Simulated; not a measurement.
# Unfolded bands of Li with displaced atoms

Li (space group Im3̄m) with its atoms displaced at random by 0.08 Å (root mean square). The shading is the changed cell's spectral weight at each wave vector k of the small cell; thin lines are the bands of the unchanged one, joined by number, so that crossings can look like narrow gaps. For this picture levels are drawn 160 meV wide (full width at half height); dark means much weight. Calculated with the r²SCAN functional (a plane-wave cutoff of 500 eV and 4 × 4 × 4 k-points). Zero is the Fermi level.

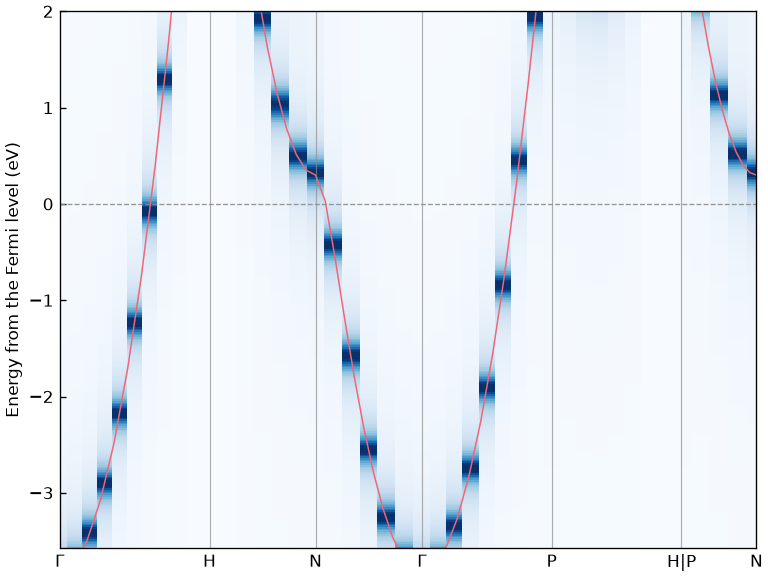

Of the filled weight down to −3.6 eV, 77 % lies in levels that hold at least 0.8 of a state, those at one energy counted together, and 18 % in fragments under 0.5. The filled bands survive the displacements largely unbroken. One set of positions of 27 atoms is shown; an average over many would turn the separate levels into smooth, broadened bands. Spin–orbit coupling is left out.

Wall times of the underlying runs (r2SCAN, Li, cutoff 500 eV), on shared hosts:

| run | atoms | k-mesh | dense mesh | hardware | wall time |
| --- | --- | --- | --- | --- | --- |
| SCF, states at listed k-points and DOS | 27 | 4×4×4 | – | 4 threads of Intel Xeon Platinum 8488C (Sapphire Rapids) | 94 s |
| SCF, bands and DOS | 1 | 16×16×16 | 22×22×22 | 4 threads of Arm Neoverse N1 | 4.7 s |
